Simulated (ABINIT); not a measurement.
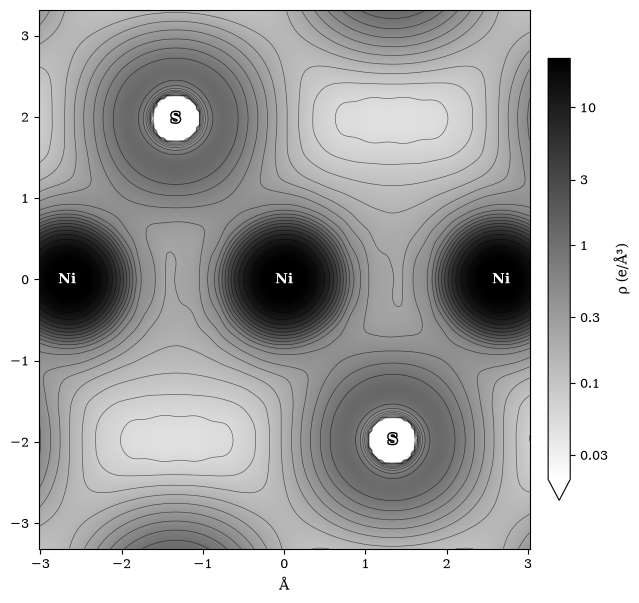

The picture shows: NiS. Valence charge density (pseudo) on the (110) plane of the conventional cell.

Space group P6₃/mmc; computed pressure about −8 GPa in this cell; spin-polarised.

Computed with Kohn-Sham DFT of a periodic cell, PBEsol, JTH PAW PBE v2.0 (ABINIT).

Core electrons are frozen (PAW), and the valence fields are smoothed inside the atomic spheres.

Input file:

```
# Datasets: ground state, then fixed potential
ndtset 2

# Pseudopotentials
pp_dirpath "./"
pseudos "Ni.GGA_PBE-JTH.xml, S.GGA_PBE-JTH.xml"

# Structure
acell 3*1.0
rprim
     6.4723119768     0.0000000000     0.0000000000
    -3.2361559884     5.6051865932     0.0000000000
     0.0000000000     0.0000000000    10.0911375055
ntypat 2
znucl 28 16
natom 4
typat 1 1 2 2
xred
     0.0000000000     0.0000000000     0.5000000000
     0.0000000000     0.0000000000     0.0000000000
     0.6666666667     0.3333333333     0.7500000000
     0.3333333333     0.6666666667     0.2500000000

# Plane-wave basis
ecut 41.0
pawecutdg 63.0
pawxcdev 0

# Exchange and correlation
ixc -116133

# Bands and occupations
occopt 3
tsmear 0.00183747

# Spin
nsppol 2
spinat
     0.0000000000     0.0000000000     1.0000000000
     0.0000000000     0.0000000000     1.0000000000
     0.0000000000     0.0000000000     0.0000000000
     0.0000000000     0.0000000000     0.0000000000

# SCF cycle
nstep 100

# Output
iomode 3
prtwf 0
prteig 0
prtebands 0
prtden1 1
prtvha1 1
prtvclmb1 1
prtpot1 1

# Dataset 1
kptopt1 1
ngkpt1 6 6 4
nshiftk1 1
shiftk1 0.0 0.0 0.0
nband1 30
tolvrs1 1.0e-9

# Dataset 2: bands along G-M-K-G-A-L-H-A
iscf2 -2
getden2 1
nband2 36
nbdbuf2 4
tolwfr2 1.0e-11
kptopt2 -7
ndivsm2 5
prteig2 1
kptbounds2
     0.0000000000     0.0000000000     0.0000000000
     0.5000000000     0.0000000000     0.0000000000
     0.3333333333     0.3333333333     0.0000000000
     0.0000000000     0.0000000000     0.0000000000
     0.0000000000     0.0000000000     0.5000000000
     0.5000000000     0.0000000000     0.5000000000
     0.3333333333     0.3333333333     0.5000000000
     0.0000000000     0.0000000000     0.5000000000
```

Command:

```sh
mpirun --bind-to none -np 4 abinit run.abi > log 2>&1
```

Below, planes, directions and counts refer to the conventional cell (a = 3.42 Å, b = 3.43 Å, c = 5.34 Å, α = 90.00°, β = 90.00°, γ = 120.00°).

What does the map show?

- Atoms in the plane: Ni and S.
- Ni–S (2.39 Å): the density is about 0.46 e/Å³ at the midpoint.
- Between the atoms the lowest density in this plane is 0.05 e/Å³.

Cost: the PBEsol band structure behind this (4 atoms in its input) took 2.9 min of wall time on 4 MPI ranks of Arm Neoverse V2. The host was shared, so the time is rough.
